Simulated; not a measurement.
# SiH3BrClF: geometry relaxation

System: SiH3BrClF.
Method: RKS PBE0-D4/def2-SVP.

The input holds or restrains some coordinates. Figures and captions count atoms from 1; the log counts them from 0 in places.

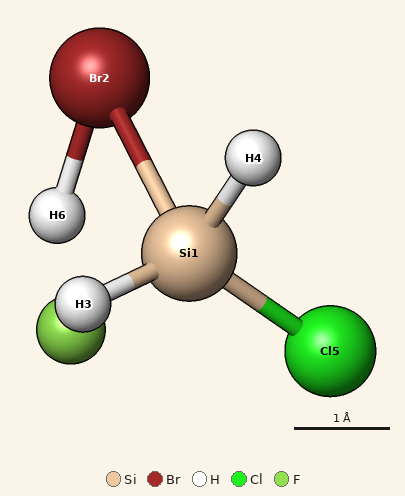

Fig. 1: The input geometry (ball-and-stick view, seen at a tilt; atoms are numbered from 1 in the order of the input).

## Input
```yaml
crystal:
  periodic: [false, false, false]
  atoms:
    - {symbol: Si, position_ang: [-0.243600, 0.600100, -0.303300]}
    - {symbol: Br, position_ang: [0.784700, -0.360100, 1.824400]}
    - {symbol: H, position_ang: [0.840800, 0.743000, -1.246600]}
    - {symbol: H, position_ang: [-0.451100, 1.877500, 0.376800]}
    - {symbol: Cl, position_ang: [-2.082700, -0.061400, -0.681300]}
    - {symbol: H, position_ang: [0.756700, -1.367800, 0.617800]}
    - {symbol: F, position_ang: [0.395400, -1.431400, -0.587800]}
basis:
  gaussian: {orbitals: def2-SVP}
hamiltonian: {xc: pbe0, dispersion: d4}
relax: {f_tol: 0.04, max_steps: 150, escape_saddle: false, constraints: [{distance: [0, 6]}, {distance: [1, 5]}, {distance: [0, 1]}, {distance: [5, 6]}]}
```

Run as:
```bash
dft run in.yaml --threads 4 --pin off --events-out ev --progress --plain --max-ram 9574MiB
```

## The program's output
```
Functional definition: PBE0
  name "PBE0"
  cite "Adamo & Barone, J. Chem. Phys. 110, 6158 (1999) doi:10.1063/1.478522"
  cite "Perdew, Burke & Ernzerhof, Phys. Rev. Lett. 77, 3865 (1996) doi:10.1103/PhysRevLett.77.3865"
  parent pbe
  parameter a = 0.25
  parameter kappa = 0.804
  parameter beta = 0.06672455060314922
  exchange = (1 - a)*pbe_x(kappa = kappa, mu = beta*pi^2/3) + a*exact_x
  correlation = pbe_c(beta = beta)
977 factors; integrals over basis functions are off by at most 4.1e-4 eV
mean field evaluation 1: about -93176.2677 eV, gradient 3.2e1 eV
mean field evaluation 2: about -93171.9302 eV, gradient 6.1e1 eV
mean field evaluation 4: about -93177.9953 eV, gradient 1.7e0 eV
mean field evaluation 8: about -93178.0088 eV, gradient 5.2e-2 eV
mean field evaluation 16: about -93178.0088 eV, gradient 3.9e-5 eV
mean field -93178.00882547 eV, -3424.2286660131 hartree, gradient 3.9e-5 eV, S^2 0.000000; 0 other end points of the search recorded, 0 dependent functions left out
the calculation of the forces begins
reference -93178.00884714 eV, -3424.2286668097 hartree; 39, 39 occupied and 58, 58 virtual orbitals, 977 factors
relax step   1: F+E_penalty+E_count = -93178.16405088 eV  Δ(F+E_penalty+E_count) = +0.000e0 eV  max|allowed force component| = 1.070e0 eV/Å  Δτ_max = 0.0000 Å  (26 SCF iters, accepted)
  distance Si 0 - F 6 held at 2.148547 Å   reaction = +8.7833e-1 eV/Å
  distance Br 1 - H 5 held at 1.572300 Å   reaction = -1.3626e0 eV/Å
  distance Si 0 - Br 1 held at 2.550783 Å   reaction = +9.9889e-1 eV/Å
  distance H 5 - F 6 held at 1.260180 Å   reaction = +1.4527e0 eV/Å
these checks for a lower state are left out or cut short: starts, cluster_reference, orbital_swaps, neighbouring_geometries, increment
977 factors; integrals over basis functions are off by at most 4.7e-4 eV
mean field -93178.10698936 eV, -3424.2322734697 hartree, gradient 1.0e-5 eV, S^2 0.000000; 0 other end points of the search recorded, 0 dependent functions left out
the calculation of the forces begins
reference -93178.10701095 eV, -3424.2322742632 hartree; 39, 39 occupied and 58, 58 virtual orbitals, 977 factors
relax step   2: F+E_penalty+E_count = -93178.26003890 eV  Δ(F+E_penalty+E_count) = -9.599e-2 eV  max|allowed force component| = 1.569e-1 eV/Å  Δτ_max = 0.1774 Å  (30 SCF iters, accepted)
  distance Si 0 - F 6 held at 2.148547 Å   reaction = +1.0587e0 eV/Å
  distance Br 1 - H 5 held at 1.572300 Å   reaction = -1.0904e0 eV/Å
  distance Si 0 - Br 1 held at 2.550783 Å   reaction = +3.0751e-1 eV/Å
  distance H 5 - F 6 held at 1.260180 Å   reaction = +1.5375e0 eV/Å
these checks for a lower state are left out or cut short: starts, cluster_reference, orbital_swaps, neighbouring_geometries, increment
977 factors; integrals over basis functions are off by at most 4.6e-4 eV
mean field -93178.11596557 eV, -3424.2326033394 hartree, gradient 8.4e-6 eV, S^2 0.000000; 0 other end points of the search recorded, 0 dependent functions left out
the calculation of the forces begins
reference -93178.11598726 eV, -3424.2326041363 hartree; 39, 39 occupied and 58, 58 virtual orbitals, 977 factors
relax step   3: F+E_penalty+E_count = -93178.26872070 eV  Δ(F+E_penalty+E_count) = -8.682e-3 eV  max|allowed force component| = 9.730e-2 eV/Å  Δτ_max = 0.0405 Å  (30 SCF iters, accepted)
  distance Si 0 - F 6 held at 2.148547 Å   reaction = +1.0331e0 eV/Å
  distance Br 1 - H 5 held at 1.572300 Å   reaction = -1.1154e0 eV/Å
  distance Si 0 - Br 1 held at 2.550783 Å   reaction = +3.4683e-1 eV/Å
  distance H 5 - F 6 held at 1.260180 Å   reaction = +1.5217e0 eV/Å
these checks for a lower state are left out or cut short: starts, cluster_reference, orbital_swaps, neighbouring_geometries, increment
977 factors; integrals over basis functions are off by at most 4.5e-4 eV
mean field evaluation 32: about -93178.1117 eV, gradient 7.3e-3 eV
mean field -93178.11661797 eV, -3424.2326273145 hartree, gradient 9.5e-6 eV, S^2 0.000000; 0 other end points of the search recorded, 0 dependent functions left out
the calculation of the forces begins
reference -93178.11663968 eV, -3424.2326281124 hartree; 39, 39 occupied and 58, 58 virtual orbitals, 977 factors
relax step   4: F+E_penalty+E_count = -93178.26917962 eV  Δ(F+E_penalty+E_count) = -4.589e-4 eV  max|allowed force component| = 1.427e-1 eV/Å  Δτ_max = 0.0351 Å  (28 SCF iters, accepted)
  distance Si 0 - F 6 held at 2.148547 Å   reaction = +1.0047e0 eV/Å
  distance Br 1 - H 5 held at 1.572300 Å   reaction = -1.1196e0 eV/Å
  distance Si 0 - Br 1 held at 2.550783 Å   reaction = +3.8498e-1 eV/Å
  distance H 5 - F 6 held at 1.260180 Å   reaction = +1.5108e0 eV/Å
these checks for a lower state are left out or cut short: starts, cluster_reference, orbital_swaps, neighbouring_geometries, increment
977 factors; integrals over basis functions are off by at most 4.6e-4 eV
mean field -93178.11792141 eV, -3424.2326752151 hartree, gradient 9.8e-6 eV, S^2 0.000000; 0 other end points of the search recorded, 0 dependent functions left out
the calculation of the forces begins
reference -93178.11794312 eV, -3424.2326760129 hartree; 39, 39 occupied and 58, 58 virtual orbitals, 977 factors
relax step   5: F+E_penalty+E_count = -93178.27055790 eV  Δ(F+E_penalty+E_count) = -1.378e-3 eV  max|allowed force component| = 1.769e-2 eV/Å  Δτ_max = 0.0153 Å  (30 SCF iters, accepted)
```

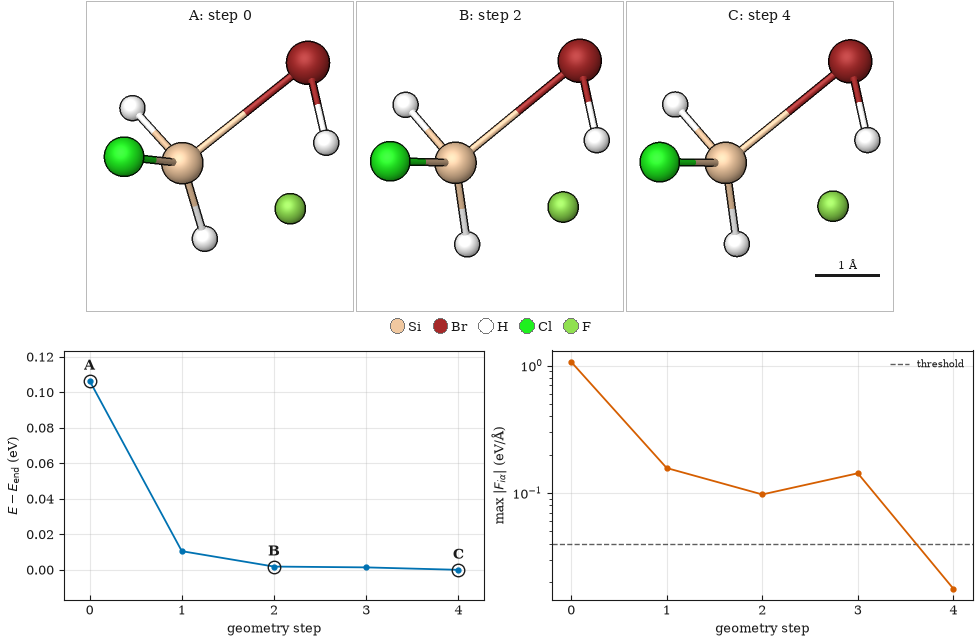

Fig. 2: Frames of the restrained relaxation (ball-and-stick view, seen at an oblique angle) above the curves, on which the letters mark them (the first geometry is step 0 here and step 1 in the log).

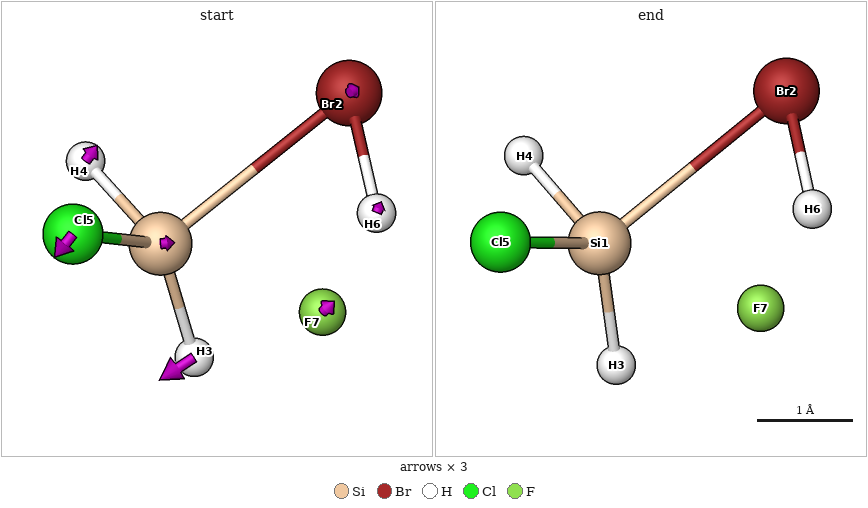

Fig. 3: Before (left) and after (right) the restrained relaxation, at one scale (ball-and-stick view, seen at an oblique angle). The pink arrows give the displacements, magnified 3 times. The atom that moves furthest after the best rigid fit is H3 (0.15 Å). By element the largest moves are H 0.15 Å, Cl 0.11 Å, F 0.07 Å, Si 0.05 Å, Br 0.05 Å. Distances before and after: Si1–Cl5 1.991 → 2.046 Å, Si1–H3 1.444 → 1.477 Å, Si1–H4 1.462 → 1.487 Å. Among the angles that change: H3–Si1–Cl5 127.0° → 118.7°, Br2–Si1–H3 106.2° → 114.0°, Br2–Si1–Cl5 113.9° → 118.2°. After 4 geometry steps the energy has fallen by 0.107 eV. Largest force component: 1.1 eV/Å at the start, 0.018 eV/Å at the end. (Atoms are counted from 1 in the order of the input.)

```
  distance Si 0 - F 6 held at 2.148547 Å   reaction = +1.0270e0 eV/Å
  distance Br 1 - H 5 held at 1.572300 Å   reaction = -1.1256e0 eV/Å
  distance Si 0 - Br 1 held at 2.550783 Å   reaction = +3.6921e-1 eV/Å
  distance H 5 - F 6 held at 1.260180 Å   reaction = +1.4998e0 eV/Å
977 factors; integrals over basis functions are off by at most 4.6e-4 eV
mean field -93178.11792141 eV, -3424.2326752151 hartree, gradient 9.8e-6 eV, S^2 0.000000; 1 other end points of the search recorded, 0 dependent functions left out
the calculation of the forces begins
reference -93178.11794312 eV, -3424.2326760129 hartree; 39, 39 occupied and 58, 58 virtual orbitals, 977 factors
Total energy: -93178.27057961 eV, -3424.2382853004 hartree
Atom 0 at    -0.203555     0.571641    -0.281881 Å, force     0.419559    -1.117411     0.199756 eV/Å
Atom 1 at     0.824028    -0.357623     1.859855 Å, force    -0.093089     0.862162     0.550930 eV/Å
Atom 2 at     0.773962     0.810334    -1.363520 Å, force     0.017689     0.004438    -0.009342 eV/Å
Atom 3 at    -0.447088     1.846772     0.444079 Å, force     0.001685    -0.003263    -0.001062 eV/Å
Atom 4 at    -2.097237    -0.020286    -0.781709 Å, force    -0.002254    -0.003952    -0.003564 eV/Å
Atom 5 at     0.755676    -1.375121     0.663129 Å, force    -0.479565    -0.839962    -2.291717 eV/Å
Atom 6 at     0.394414    -1.475817    -0.539952 Å, force     0.135975     1.097987     1.555000 eV/Å
Dipole moment:     0.147854     0.285547     0.150241 e Å
```

## Trajectory as extended XYZ (Å, eV, eV/Å), 5 frames, from step=1 to step=5
```
7
Properties=species:S:1:pos:R:3:forces:R:3 step=1 energy=-93178.16405
Si   -0.2436    0.6001   -0.3033    1.4334  -1.3176   1.0182
Br    0.7847   -0.3601    1.8244   -0.1473   0.9535   0.6905
H     0.8408    0.7430   -1.2466    0.2921   0.2758  -0.6907
H    -0.4511    1.8775    0.3768   -0.1706   0.4454   0.2117
Cl   -2.0827   -0.0614   -0.6813   -1.0700  -0.2505  -0.3676
H     0.7567   -1.3678    0.6178   -0.5151  -0.7017  -2.4019
F     0.3954   -1.4314   -0.5878    0.1775   0.5951   1.5398
7
Properties=species:S:1:pos:R:3:forces:R:3 step=2 energy=-93178.26004
Si   -0.1849    0.5648   -0.2801    0.3378  -1.0612   0.0109
Br    0.7927   -0.3787    1.8788   -0.0973   0.8960   0.4567
H     0.7776    0.8422   -1.3794   -0.0487  -0.1569   0.1169
H    -0.4466    1.8508    0.4093    0.0675   0.0636   0.1514
Cl   -2.0905   -0.0263   -0.7381    0.0050  -0.0461  -0.0478
H     0.7498   -1.3683    0.6576   -0.4541  -0.9303  -2.2876
F     0.4022   -1.4846   -0.5480    0.1897   1.2348   1.5995
7
Properties=species:S:1:pos:R:3:forces:R:3 step=3 energy=-93178.26872
Si   -0.2073    0.5722   -0.2817    0.4891  -1.0962   0.1111
Br    0.8055   -0.3614    1.8652   -0.1120   0.8482   0.5432
H     0.7773    0.8038   -1.3667   -0.0821   0.0094   0.0562
H    -0.4301    1.8539    0.4430   -0.0482  -0.0341  -0.0293
Cl   -2.1050   -0.0329   -0.7673    0.0973   0.0507   0.0266
H     0.7506   -1.3675    0.6582   -0.4327  -0.8589  -2.3127
F     0.4093   -1.4683   -0.5507    0.0885   1.0809   1.6050
7
Properties=species:S:1:pos:R:3:forces:R:3 step=4 energy=-93178.26918
Si   -0.1991    0.5713   -0.2821    0.2891  -1.1059   0.3023
Br    0.8353   -0.3521    1.8589   -0.0805   0.8438   0.5429
H     0.7650    0.8079   -1.3661    0.1321   0.0415  -0.0876
H    -0.4511    1.8410    0.4553    0.0284  -0.0292  -0.0447
Cl   -2.0897   -0.0167   -0.7945   -0.0405  -0.0127   0.0006
H     0.7492   -1.3726    0.6659   -0.4688  -0.8637  -2.2871
F     0.3904   -1.4789   -0.5374    0.1403   1.1262   1.5737
7
Properties=species:S:1:pos:R:3:forces:R:3 step=5 energy=-93178.27056
Si   -0.2036    0.5716   -0.2819    0.4196  -1.1174   0.1998
Br    0.8240   -0.3576    1.8599   -0.0931   0.8622   0.5509
H     0.7740    0.8103   -1.3635    0.0177   0.0044  -0.0093
H    -0.4471    1.8468    0.4441    0.0017  -0.0033  -0.0011
Cl   -2.0972   -0.0203   -0.7817   -0.0023  -0.0040  -0.0036
H     0.7557   -1.3751    0.6631   -0.4796  -0.8400  -2.2917
F     0.3944   -1.4758   -0.5400    0.1360   1.0980   1.5550
```

## Results in brief

| quantity | value |
| --- | --- |
| outcome | converged under the restraints of the input |
| total energy | −93178.2706 eV |
| mean-field energy | −93178.1179 eV |
| dispersion energy | −0.1526 eV |
| SCF solution under orbital rotations | stable |
| largest force (length of the vector) at the end, held atoms and coordinates included | 2.487 eV/Å |
| dipole moment | 1.70 D |
| hardware | 4 threads of Arm Neoverse N1, 23 GiB of memory available, shared host |
| wall time | 15 s (CPU time 51 s) |
| peak memory | 0.22 GiB |
